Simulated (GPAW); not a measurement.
# CdS: how losses change with momentum transfer

Hawleyite (CdS), space group F4̄3m (No. 216), a = 5.833 Å. GPAW computed the loss function with LDA in the random-phase approximation, with local fields, on 10 × 10 × 10 k-points and with Lorentzian lines of 0.30 eV full width. Each curve belongs to one momentum that the fast electron hands over, and is widened by a Gaussian of 0.8 eV, much as a spectrometer would do.

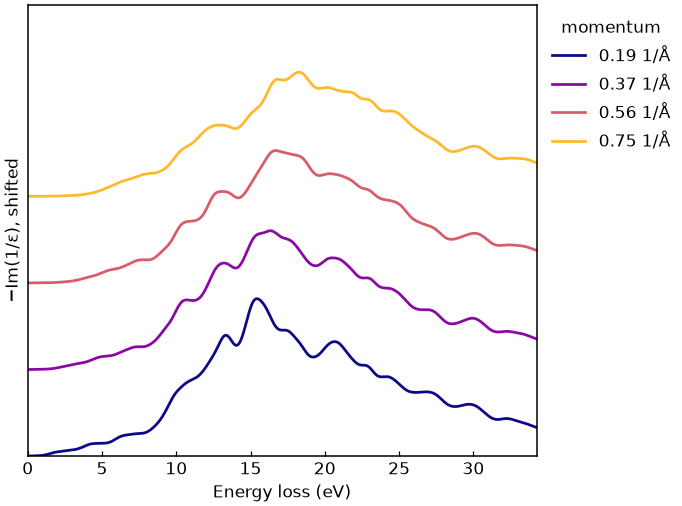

| momentum (1/Å) | highest point (eV) | its height |
| --- | --- | --- |
| 0.19 | 15.5 | 1.33 |
| 0.37 | 16.4 | 1.17 |
| 0.56 | 16.7 | 1.12 |
| 0.75 | 18.2 | 1.05 |

The highest point moves up with momentum, from 15.5 to 18.2 eV. Such a step can come from weight that passes from one maximum to another, rather than from one excitation that shifts. The momentum points along a body diagonal of the cube.

Small ripples in the curves can come from the mesh.

Wall times in the study that this comes from, which may hold more runs than are used here (GPAW, LDA, CdS, 2 atoms, cutoff 500 eV), all on 1 thread of Arm Neoverse N1, shared host:

| run | k-mesh | local-field cutoff | wall time |
| --- | --- | --- | --- |
| SCF | 7×7×7 | – | 13 s |
| states at fixed density | 10×10×10 | – | 2.8 min |
| loss spectrum | 10×10×10 | 50 eV | 2.6 min |

Each time is that of one step. Some steps read the files of earlier runs, which need not all be listed here.
